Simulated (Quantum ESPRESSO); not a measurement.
# Angle-resolved view of monolayer H-MoS2, part 4 of 6

Aim: the bands that angle-resolved photoemission would see on monolayer H-MoS2, and the vacuum level.

What experiments report for this system:
- Band energy, valence band maximum at K above that at Gamma: 0.16 eV (scanning tunnelling spectroscopy; monolayer grown on HOPG; 77 K; Difference of STS thresholds assigned to K and Gamma; monolayer on graphite). “Determination of band alignment in the single-layer MoS2/WSe2 heterojunction”, 2015, pmc:4518320.
- Spin–orbit splitting, valence band splitting at K: 144 meV (ARPES, EDC fit, hv=31 eV; MBE-grown epitaxial monolayer islands on graphene/Ir(111); 20 K; From a fit to the energy distribution curve at K; supported on graphene/Ir(111)). “Narrow photoluminescence peak of epitaxial MoS2 on graphene/Ir(111)”, 2018, arxiv:1809.01886.
- Band energy, valence band maximum at Gamma relative to Fermi level, monolayer: -1.68 eV (ARPES; CVD monolayer flake transferred onto epitaxial graphene on SiC; 300 K; Referenced to the Fermi level, so depends on doping and band alignment with the graphene/SiC substrate). “Large area molybdenum disulphide- epitaxial graphene vertical Van der Waals heterostructures”, 2016, pmc:4894673.

Quantum ESPRESSO 7.5; DFT, PBEsol, plane waves, ultrasoft GBRV pseudopotentials, scalar-relativistic (the session's first sound run).

So far, gap on the k-mesh (eV): step 3 (relaxation) 1.62.

## 6. Bands by layer

The bands are solved at chosen points on the fixed potential, and their plane-wave coefficients give each state's share by layer.

Contents of bands.in:

```
&control
  calculation = 'bands'
  prefix = 'pes'
  outdir = './tmp'
  pseudo_dir = './pp'
  verbosity = 'high'
/
&system
  ibrav = 0
  nat = 3
  ntyp = 2
  ecutwfc = 40.0
  ecutrho = 200.0
  occupations = 'smearing'
  nbnd = 21
  smearing = 'fd'
  degauss = 0.00147
/
&electrons
  conv_thr = 1.8e-08
  mixing_beta = 0.3
  electron_maxstep = 120
  mixing_mode = 'local-TF'
  diago_full_acc = .true.
/
ATOMIC_SPECIES
S 32.0600 s_pbesol_v1.4.uspp.F.UPF
Mo 95.9500 mo_pbesol_v1.uspp.F.UPF
CELL_PARAMETERS angstrom
 3.168999940 0.000000000 0.000000000
 -1.584499970 2.744433170 0.000000000
 0.000000000 0.000000000 18.130295470
ATOMIC_POSITIONS crystal
S 0.666666670 0.333333330 0.585192230
Mo 0.333333330 0.666666670 0.500000000
S 0.666666670 0.333333330 0.414807770
K_POINTS crystal
48
 0.33333333 0.33333333 0.00000000 1
 0.31666667 0.31666667 0.00000000 1
 0.30000000 0.30000000 0.00000000 1
 0.28333333 0.28333333 0.00000000 1
 0.26666667 0.26666667 0.00000000 1
 0.25000000 0.25000000 0.00000000 1
 ! [... 40 more points ...]
 0.36666667 0.26666667 0.00000000 1
 0.35000000 0.30000000 0.00000000 1
```

Launch:

```bash
> OMP_NUM_THREADS=1 mpirun -n 4 pw.x -nk 4 -in bands.in > bands.out
```

The log of the run:

```text
[banner, memory and clock lines left out]
Program PWSCF v.7.5 starts

          URL

     Atomic positions and unit cell read from directory:
     ./tmp/pes.save/

     Message from routine setup:
     using ibrav=0 with symmetry is DISCOURAGED, use correct ibrav instead

     G-vector sticks info

     bravais-lattice index     =            0
     lattice parameter (alat)  =       5.9885  a.u.
     unit-cell volume          =    1064.0851 (a.u.)^3
     number of atoms/cell      =            3
     number of atomic types    =            2
     number of electrons       =        26.00
     number of Kohn-Sham states=           21
     kinetic-energy cutoff     =      40.0000  Ry
     charge density cutoff     =     200.0000  Ry
     Exchange-correlation= SLA  PW   PSX  PSC
                           (   1   4  10   8   0   0   0)

     celldm(1)=   5.988542  celldm(2)=   0.000000  celldm(3)=   0.000000
     celldm(4)=   0.000000  celldm(5)=   0.000000  celldm(6)=   0.000000

     crystal axes: (cart. coord. in units of alat)
               a(1) = (   1.000000   0.000000   0.000000 )
               a(2) = (  -0.500000   0.866025   0.000000 )
               a(3) = (   0.000000   0.000000   5.721141 )

     reciprocal axes: (cart. coord. in units 2 pi/alat)
               b(1) = (  1.000000  0.577351 -0.000000 )
               b(2) = (  0.000000  1.154701  0.000000 )
               b(3) = (  0.000000 -0.000000  0.174790 )

     PseudoPot. # 1 for S  read from file:
     ./pp/s_pbesol_v1.4.uspp.F.UPF
     Pseudo is Ultrasoft + core correction, Zval =  6.0
     Generated by new atomic code, or converted to UPF format
     Using radial grid of  907 points,  6 beta functions with:
                l(1) =   0
                l(2) =   0
                l(3) =   1
                l(4) =   1
                l(5) =   2
                l(6) =   2
     Q(r) pseudized with  8 coefficients,  rinner =    1.300   1.300   1.300
                                                       1.300   1.300

     PseudoPot. # 2 for Mo read from file:
     ./pp/mo_pbesol_v1.uspp.F.UPF
     Pseudo is Ultrasoft + core correction, Zval = 14.0
     Generated by new atomic code, or converted to UPF format
     Using radial grid of  889 points,  6 beta functions with:
                l(1) =   0
                l(2) =   0
                l(3) =   1
                l(4) =   1
                l(5) =   2
                l(6) =   2
     Q(r) pseudized with  6 coefficients,  rinner =    1.000   1.000   1.000
                                                       1.000   1.000

     atomic species   valence    mass     pseudopotential
     S                 6.00    32.06000     S ( 1.00)
     Mo               14.00    95.95000     Mo( 1.00)

     12 Sym. Ops. (no inversion) found

                                    s                        frac. trans.

      isym =  1     identity

 cryst.   s( 1) = (     1          0          0      )
                  (     0          1          0      )
                  (     0          0          1      )

 cart.    s( 1) = (  1.0000000  0.0000000  0.0000000 )
                  (  0.0000000  1.0000000  0.0000000 )
                  (  0.0000000  0.0000000  1.0000000 )

      isym =  2     180 deg rotation - cart. axis [0,1,0]

 cryst.   s( 2) = (    -1          0          0      )
                  (     1          1          0      )
                  (     0          0         -1      )

 cart.    s( 2) = ( -1.0000000  0.0000000  0.0000000 )
                  (  0.0000000  1.0000000  0.0000000 )
                  (  0.0000000  0.0000000 -1.0000000 )

      isym =  3     120 deg rotation - cryst. axis [0,0,1]

 cryst.   s( 3) = (     0          1          0      )
                  (    -1         -1          0      )
                  (     0          0          1      )

 cart.    s( 3) = ( -0.5000000 -0.8660258  0.0000000 )
                  (  0.8660250 -0.5000000  0.0000000 )
                  (  0.0000000  0.0000000  1.0000000 )

      isym =  4     120 deg rotation - cryst. axis [0,0,-1]

 cryst.   s( 4) = (    -1         -1          0      )
                  (     1          0          0      )
                  (     0          0          1      )

 cart.    s( 4) = ( -0.5000000  0.8660258  0.0000000 )
                  ( -0.8660250 -0.5000000  0.0000000 )
                  (  0.0000000  0.0000000  1.0000000 )

      isym =  5     180 deg rotation - cryst. axis [1,-1,0]

 cryst.   s( 5) = (     0         -1          0      )
[...]
cart.    s( 5) = (  0.5000000 -0.8660258  0.0000000 )
[...]
isym =  6     180 deg rotation - cryst. axis [2,1,0]

 cryst.   s( 6) = (     1          1          0      )
[...]
cart.    s( 6) = (  0.5000000  0.8660258  0.0000000 )
[...]
isym =  7     inv. 180 deg rotation - cart. axis [0,0,1]

 cryst.   s( 7) = (     1          0          0      )
[...]
cart.    s( 7) = (  1.0000000  0.0000000  0.0000000 )
[...]
isym =  8     inv. 180 deg rotation - cart. axis [1,0,0]

 cryst.   s( 8) = (    -1          0          0      )
[...]
cart.    s( 8) = ( -1.0000000  0.0000000  0.0000000 )
[...]
isym =  9     inv.  60 deg rotation - cryst. axis [0,0,1]

 cryst.   s( 9) = (    -1         -1          0      )
[...]
cart.    s( 9) = ( -0.5000000  0.8660258  0.0000000 )
[...]
isym = 10     inv.  60 deg rotation - cryst. axis [0,0,-1]

 cryst.   s(10) = (     0          1          0      )
[...]
cart.    s(10) = ( -0.5000000 -0.8660258  0.0000000 )
[...]
isym = 11     inv. 180 deg rotation - cryst. axis [0,1,0]

 cryst.   s(11) = (     1          1          0      )
                  (     0         -1          0      )
                  (     0          0          1      )

 cart.    s(11) = (  0.5000000  0.8660258  0.0000000 )
                  (  0.8660250 -0.5000000  0.0000000 )
                  (  0.0000000  0.0000000  1.0000000 )

      isym = 12     inv. 180 deg rotation - cryst. axis [1,1,0]

 cryst.   s(12) = (     0         -1          0      )
                  (    -1          0          0      )
                  (     0          0          1      )

 cart.    s(12) = (  0.5000000 -0.8660258  0.0000000 )
                  ( -0.8660250 -0.5000000  0.0000000 )
                  (  0.0000000  0.0000000  1.0000000 )

   Cartesian axes

     site n.     atom                  positions (alat units)
         1        S      tau(   1) = (   0.5000000   0.2886750   3.3479673  )
[...]
k(   10) = (   0.1833333   0.3175428   0.0000000), wk =   0.0416667
        k(   11) = (   0.1666667   0.2886753   0.0000000), wk =   0.0416667
        k(   12) = (   0.1500000   0.2598077   0.0000000), wk =   0.0416667
        k(   13) = (   0.1333333   0.2309402   0.0000000), wk =   0.0416667
        k(   14) = (   0.1166667   0.2020727   0.0000000), wk =   0.0416667
        k(   15) = (   0.1000000   0.1732052   0.0000000), wk =   0.0416667
        k(   16) = (   0.0833333   0.1443376   0.0000000), wk =   0.0416667
[...]
cryst. coord.
[...]
k(   41) = (   0.4666667   0.0666667   0.0000000), wk =   0.0416667
        k(   42) = (   0.4500000   0.1000000   0.0000000), wk =   0.0416667
        k(   43) = (   0.4333333   0.1333333   0.0000000), wk =   0.0416667
        k(   44) = (   0.4166667   0.1666667   0.0000000), wk =   0.0416667
        k(   45) = (   0.4000000   0.2000000   0.0000000), wk =   0.0416667
        k(   46) = (   0.3833333   0.2333333   0.0000000), wk =   0.0416667
        k(   47) = (   0.3666667   0.2666667   0.0000000), wk =   0.0416667
        k(   48) = (   0.3500000   0.3000000   0.0000000), wk =   0.0416667

     Dense  grid:    50933 G-vectors     FFT dimensions: (  27,  27, 160)

     Smooth grid:    36161 G-vectors     FFT dimensions: (  25,  25, 144)

     Dynamical RAM for                 wfc:       1.46 MB

     Dynamical RAM for     wfc (w. buffer):       1.46 MB

     Dynamical RAM for           str. fact:       1.55 MB

     Dynamical RAM for           local pot:       0.00 MB

     Dynamical RAM for          nlocal pot:       3.75 MB

     Dynamical RAM for                qrad:       2.27 MB

     Dynamical RAM for          rho,v,vnew:       5.00 MB

     Dynamical RAM for           G-vectors:       3.19 MB

     Dynamical RAM for          h,s,v(r/c):       0.08 MB

     Dynamical RAM for          <psi|beta>:       0.02 MB

     Dynamical RAM for                 psi:       2.91 MB

     Dynamical RAM for                hpsi:       2.91 MB

     Dynamical RAM for                spsi:       2.91 MB

     Dynamical RAM for      wfcinit/wfcrot:       2.92 MB

     Dynamical RAM for           addusdens:      37.11 MB

     The potential is recalculated from file :
     ./tmp/pes.save/charge-density

     negative rho (up, down):  2.610E-03 0.000E+00
     Starting wfcs are   21 randomized atomic wfcs

     Band Structure Calculation
     Davidson diagonalization with overlap

     Computing kpt #:     1  of    12 on this pool

     Computing kpt #:     2  of    12 on this pool

     Computing kpt #:     3  of    12 on this pool

     Computing kpt #:     4  of    12 on this pool

     Computing kpt #:     5  of    12 on this pool

     Computing kpt #:     6  of    12 on this pool

     Computing kpt #:     7  of    12 on this pool

     Computing kpt #:     8  of    12 on this pool

     Computing kpt #:     9  of    12 on this pool

     Computing kpt #:    10  of    12 on this pool

     Computing kpt #:    11  of    12 on this pool

     Computing kpt #:    12  of    12 on this pool

     ethr =  6.92E-11,  avg # of iterations = 59.0

     End of band structure calculation

          k = 0.3333 0.5774 0.0000 (  4590 PWs)   bands (ev):

   -61.1966 -35.4979 -35.4498 -35.3325 -12.4430 -12.3609  -6.0171  -5.1506
    -4.6445  -4.0642  -3.3735  -2.5903  -0.5132   1.1799   2.6404   3.1775
     4.5256   6.7327   7.1239   9.0893   9.9866

          k = 0.3167 0.5485 0.0000 (  4600 PWs)   bands (ev):

   -61.1967 -35.5038 -35.4418 -35.3329 -12.4537 -12.3663  -5.9975  -5.2405
    -4.5501  -4.0433  -3.4007  -2.5594  -0.5453   1.2204   2.6508   3.1386
     4.5058   6.6983   7.2123   9.0429   9.8887

          k = 0.3000 0.5196 0.0000 (  4592 PWs)   bands (ev):

   -61.1973 -35.5138 -35.4249 -35.3340 -12.4879 -12.3831  -5.9373  -5.4005
    -4.3708  -3.9865  -3.4724  -2.4737  -0.6360   1.3313   2.6735   3.0212
     4.4541   6.6926   7.3804   8.9033   9.6134

          k = 0.2833 0.4907 0.0000 (  4590 PWs)   bands (ev):

   -61.1983 -35.5213 -35.4054 -35.3360 -12.5482 -12.4113  -5.8355  -5.5439
    -4.2165  -3.8734  -3.5656  -2.3523  -0.7635   1.4815   2.6945   2.8383
     4.3846   6.7623   7.5680   8.6914   9.2357

          k = 0.2667 0.4619 0.0000 (  4578 PWs)   bands (ev):

   -61.1997 -35.5242 -35.3851 -35.3389 -12.6353 -12.4506  -5.6929  -5.6476
    -4.1361  -3.6854  -3.6603  -2.2126  -0.9024   1.6324   2.6171   2.6995
     4.3110   6.8962   7.7469   8.4316   8.8391

          k = 0.2500 0.4330 0.0000 (  4560 PWs)   bands (ev):

   -61.2016 -35.5218 -35.3647 -35.3427 -12.7482 -12.4997  -5.7062  -5.5120
    -4.1118  -3.7431  -3.4567  -2.0663  -1.0331   1.7450   2.3958   2.6773
     4.2430   7.0662   7.8463   8.1388   8.5074

          k = 0.2333 0.4041 0.0000 (  4570 PWs)   bands (ev):

   -61.2040 -35.5136 -35.3474 -35.3448 -12.8840 -12.5571  -5.7211  -5.2965
    -4.1249  -3.8052  -3.2184  -1.9219  -1.1432   1.7747   2.2277   2.6236
     4.1819   7.2087   7.7695   7.8233   8.3014

          k = 0.2167 0.3753 0.0000 (  4566 PWs)   bands (ev):

   -61.2067 -35.4999 -35.3529 -35.3256 -13.0385 -12.6208  -5.6980  -5.0516
    -4.1681  -3.8401  -2.9865  -1.7855  -1.2278   1.7009   2.1514   2.5416
     4.1205   7.1349   7.4967   7.7423   8.1175

          k = 0.2000 0.3464 0.0000 (  4542 PWs)   bands (ev):

[...]
4.0464   6.8514   7.1706   7.6975   8.0974

          k = 0.1833 0.3175 0.0000 (  4546 PWs)   bands (ev):

[...]
3.9482   6.5287   6.8540   7.4588   8.3053

          k = 0.1667 0.2887 0.0000 (  4540 PWs)   bands (ev):

[...]
3.8197   6.2145   6.5530   7.1945   8.3619

          k = 0.1500 0.2598 0.0000 (  4542 PWs)   bands (ev):

[...]
3.6612   5.9214   6.2719   6.9385   8.1736

          k = 0.1333 0.2309 0.0000 (  4524 PWs)   bands (ev):

[...]
3.4778   5.6542   6.0139   6.6990   7.9761

          k = 0.1167 0.2021 0.0000 (  4522 PWs)   bands (ev):

[...]
3.2787   5.4151   5.7814   6.4791   7.7847

          k = 0.1000 0.1732 0.0000 (  4516 PWs)   bands (ev):

[...]
3.0746   5.2051   5.5765   6.2798   7.5138

          k = 0.0833 0.1443 0.0000 (  4522 PWs)   bands (ev):

[...]
2.8769   5.0247   5.4008   6.1000   7.0642

[...]
k = 0.4667 0.3464 0.0000 (  4560 PWs)   bands (ev):

[...]
3.7756   5.7265   7.6799   8.0041   8.5619

          k = 0.4500 0.3753 0.0000 (  4580 PWs)   bands (ev):

[...]
3.7186   5.8180   8.0378   8.2406   8.6050

          k = 0.4333 0.4041 0.0000 (  4576 PWs)   bands (ev):

[...]
3.8453   5.9319   8.4471   8.5239   8.6875

          k = 0.4167 0.4330 0.0000 (  4582 PWs)   bands (ev):

[...]
4.0082   6.0624   8.6471   8.6755   8.9420

          k = 0.4000 0.4619 0.0000 (  4590 PWs)   bands (ev):

   -61.1985 -35.5491 -35.3744 -35.3364 -12.5531 -12.4235  -5.8002  -5.7709
    -4.4629  -3.5991  -3.2387  -2.3662  -0.7619   1.5692   2.7794   2.9262
     4.1732   6.2062   8.2843   8.7728   9.1920

          k = 0.3833 0.4907 0.0000 (  4594 PWs)   bands (ev):

   -61.1978 -35.5344 -35.3984 -35.3349 -12.5120 -12.3995  -5.8683  -5.6178
    -4.4443  -3.5883  -3.5305  -2.4286  -0.6880   1.4398   2.7931   2.9237
     4.3203   6.3602   7.8860   8.8696   9.4649

          k = 0.3667 0.5196 0.0000 (  4590 PWs)   bands (ev):

   -61.1971 -35.5189 -35.4216 -35.3337 -12.4768 -12.3795  -5.9470  -5.4251
    -4.4665  -3.8718  -3.4584  -2.5004  -0.6085   1.3141   2.7033   3.0512
     4.4337   6.5184   7.5249   8.9684   9.7114

          k = 0.3500 0.5485 0.0000 (  4594 PWs)   bands (ev):

   -61.1967 -35.5047 -35.4411 -35.3328 -12.4523 -12.3659  -5.9987  -5.2437
    -4.5630  -4.0279  -3.3985  -2.5633  -0.5413   1.2177   2.6546   3.1428
     4.5031   6.6636   7.2429   9.0525   9.9048

     XML data file, pseudopotentials, collected wavefunctions

                                        0.00s GPU  (     732 calls)
```

It took 10 s on 4 MPI ranks of AMD EPYC 9R45, shared host; 40 s of CPU time.

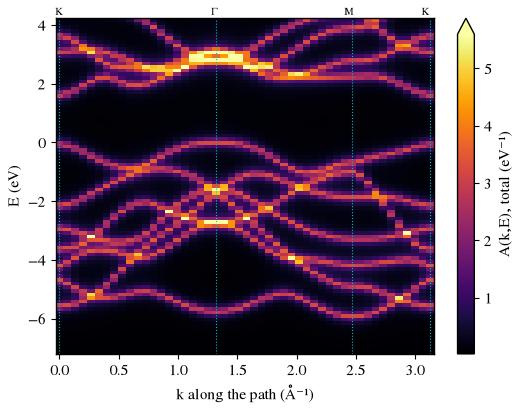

A(k,E), total over k along the path and E. Zero: valence-band maximum.

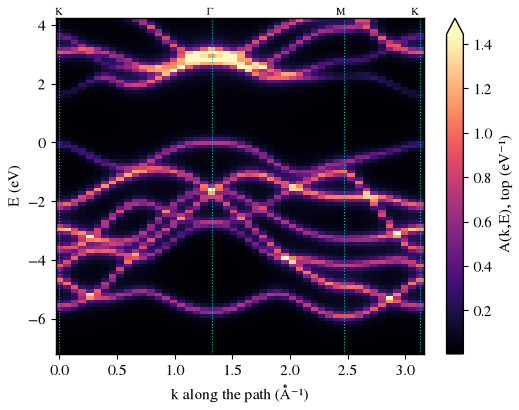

A(k,E), top over k along the path and E. Zero: valence-band maximum.

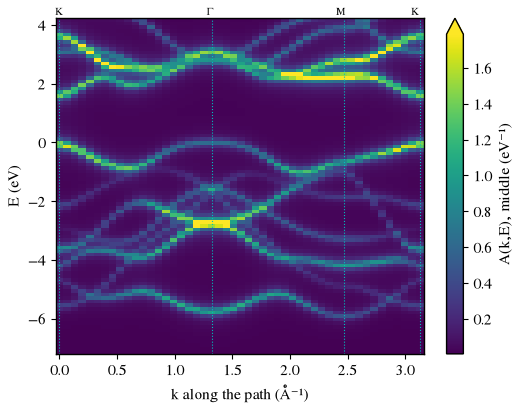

A(k,E), middle over k along the path and E. Zero: valence-band maximum.

Peaks of A(k,E) at the labelled points: for each region the eleven nearest the zero at most, each over 6 % of that point's highest, and the highest may be left out; weight and spread sum the levels within three half widths or 0.3 eV, so near peaks share levels. Peaks of the spectral function, the first 40 of 78 rows:

| point | weight on | E (eV) | A (1/eV) | weight near the peak | rms spread of levels (eV) |
| --- | --- | --- | --- | --- | --- |
| K | total | -5.58 | 3.234 | 1 | 0 |
| K | total | -4.7 | 3.385 | 1 | 0 |
| K | total | -4.2 | 3.442 | 1 | 0 |
| K | total | -3.62 | 3.395 | 1 | 0 |
| K | total | -2.92 | 3.323 | 1 | 0 |
| K | total | -2.14 | 3.27 | 1 | 0 |
| K | total | -0.06 | 3.203 | 1 | 0 |
| K | total | 1.62 | 3.216 | 1 | 0 |
| K | total | 3.08 | 3.306 | 1 | 0 |
| K | total | 3.62 | 3.318 | 1 | 0 |
| K | top | -5.58 | 0.778 | 0.239 | 0 |
| K | top | -4.7 | 1.055 | 0.314 | 0 |
| K | top | -4.2 | 0.959 | 0.277 | 0 |
| K | top | -3.62 | 0.923 | 0.269 | 0 |
| K | top | -2.92 | 1.27 | 0.388 | 0 |
| K | top | -2.14 | 0.985 | 0.301 | 0 |
| K | top | -0.06 | 0.366 | 0.113 | 0 |
| K | top | 1.62 | 0.177 | 0.053 | 0 |
| K | top | 3.08 | 0.958 | 0.296 | 0 |
| K | top | 3.62 | 0.477 | 0.139 | 0 |
| K | middle | -5.58 | 0.354 | 0.109 | 0 |
| K | middle | -4.7 | 0.208 | 0.055 | 0 |
| K | middle | -4.2 | 0.507 | 0.147 | 0 |
| K | middle | -3.62 | 0.924 | 0.284 | 0 |
| K | middle | -2.14 | 0.382 | 0.116 | 0 |
| K | middle | -0.06 | 1.878 | 0.59 | 0 |
| K | middle | 1.62 | 1.599 | 0.499 | 0 |
| K | middle | 3.08 | 0.686 | 0.196 | 0 |
| K | middle | 3.62 | 1.625 | 0.501 | 0 |
| Γ | total | -5.76 | 3.19 | 1 | 0 |
| Γ | total | -2.74 | 6.458 | 2 | 0 |
| Γ | total | -1.6 | 7.144 | 3 | 0.089 |
| Γ | total | 0 | 3.243 | 1 | 0 |
| Γ | total | 2.78 | 6.983 | 2 | 0 |
| Γ | total | 3.1 | 6.936 | 2 | 0 |
| Γ | top | -5.76 | 0.696 | 0.218 | 0 |
| Γ | top | -2.74 | 0.786 | 0.24 | 0 |
| Γ | top | -1.76 | 1.266 | 0.687 | 0.093 |
| Γ | top | -1.6 | 1.447 | 0.687 | 0.093 |
| Γ | top | 0 | 0.732 | 0.226 | 0 |

States with weight above 0.08 nearest the zero at K of the zone, within the window kept, -5.9 to 4.2 eV (levels that the program groups as degenerate share a row):

| E (eV) | weight, total | weight, top | weight, middle |
| --- | --- | --- | --- |
| -5.57 | 1.00 | 0.24 | 0.11 |
| -4.71 | 1.00 | 0.31 | 0.06 |
| -4.20 | 1.00 | 0.28 | 0.15 |
| -3.62 | 1.00 | 0.27 | 0.28 |
| -2.93 | 1.00 | 0.39 | 0.02 |
| -2.15 | 1.00 | 0.30 | 0.12 |
| -0.07 | 1.00 | 0.11 | 0.59 |
| 1.62 | 1.00 | 0.05 | 0.50 |
| 3.08 | 1.00 | 0.30 | 0.20 |
| 3.62 | 1.00 | 0.14 | 0.50 |

States with weight above 0.08 nearest the zero at Γ of the zone, within the window kept, -5.9 to 4.2 eV (levels that the program groups as degenerate share a row):

| E (eV) | weight, total | weight, top | weight, middle |
| --- | --- | --- | --- |
| -5.76 | 1.00 | 0.22 | 0.36 |
| -2.75 | 2.00 | 0.24 | 0.91 |
| -1.78 | 1.00 | 0.30 | 0.05 |
| -1.59 | 2.00 | 0.38 | 0.34 |
| 0.00 | 1.00 | 0.23 | 0.19 |
| 2.78 | 2.00 | 0.56 | 0.27 |
| 3.09 | 2.00 | 0.67 | 0.44 |

States with weight above 0.08 nearest the zero at M of the zone, within the window kept, -5.9 to 4.2 eV (levels that the program groups as degenerate share a row):

| E (eV) | weight, total | weight, top | weight, middle |
| --- | --- | --- | --- |
| -5.92 | 1.00 | 0.28 | 0.14 |
| -4.89 | 1.00 | 0.34 | 0.05 |
| -4.17 | 1.00 | 0.24 | 0.30 |
| -3.28 | 1.00 | 0.21 | 0.14 |
| -1.87 | 1.00 | 0.33 | 0.09 |
| -1.02 | 1.00 | 0.32 | 0.09 |
| -0.68 | 1.00 | 0.18 | 0.33 |
| 2.25 | 1.00 | 0.06 | 0.72 |
| 2.78 | 1.00 | 0.10 | 0.50 |
| 3.88 | 1.00 | 0.21 | 0.17 |

(Part 4 of 6 ends here.)

[Logs are printed without paths, hosts, clocks, repeated set-up lines and the standing remarks that a program may print on its own settings, such as how far it seeks lower states.]

[Hosts, paths, dates, database ids (printed as entryN), source tags and the programs' standing remarks are cut or masked in the printed files.]

[Maps of the electrostatic potential energy from the unnamed code leave out the sawtooth potential of an applied field or a dipole correction, so their vacuum need not be flat; work functions include it.]
